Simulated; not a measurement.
The vibrational modes at Γ computed for SrCd (Pm-3m), space group Pm-3m.

Level of theory: DFT PBEsol, scalar-relativistic, plane waves, PAW; PAW set soft_1. Run with cutoff 420 eV, 12×12×12 k-mesh, 4×4×4 q-mesh, Methfessel-Paxton occupations, smearing width 0.2 eV, volume 1.03 of the rest volume, PAW set soft 1. With no gap, or one that is small against the smearing, the frequencies hang on the k mesh and the smearing, most of all near Kohn anomalies. The PAW files were made for PBE and serve the other functionals too.

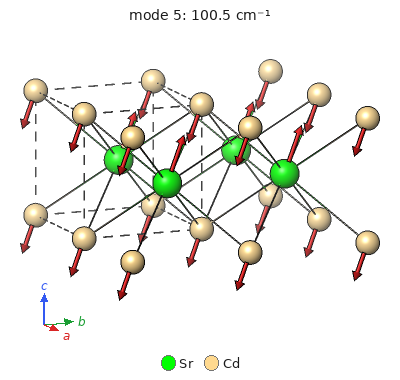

Displacement patterns of mode 5 at Γ; arrows are exaggerated. 2×2×1 cells are drawn. Some periodic images of atoms are drawn too.

Describe the result.

2 atoms give 6 modes, of which three are translations at zero and 3 are optical. In the optical mode the centre of mass rests, so Sr takes the share M(Cd)/(M(Sr) + M(Cd)) = 56 % of the kinetic energy. The highest mode in this list at Γ, 100.5 cm⁻¹, has its largest share on Sr (56 % of the kinetic energy).

Patterns of degenerate modes are one choice out of their space. The modes at Γ (shares of kinetic energy by element, %):

```
mode  frequency (cm⁻¹)  symmetry  Sr %  Cd %
   1               0.0  acoustic    44    56
   2               0.0  acoustic    44    56
   3               0.0  acoustic    44    56
   4             100.5       T1u    56    44
   5             100.5       T1u    56    44
   6             100.5       T1u    56    44
```

The run (DFPT phonons, PBEsol, SrCd, 2 atoms, k-mesh 12×12×12, cutoff 420 eV, q-mesh 4×4×4) took 8.7 min on 4 threads of Arm Neoverse V2, shared host.

[Logs are printed without paths, hosts, clocks, repeated set-up lines and the standing remarks that a program may print on its own settings, such as how far it seeks lower states.]

[Hosts, paths, dates, database ids (printed as entryN), source tags and the programs' standing remarks are cut or masked in the printed files.]
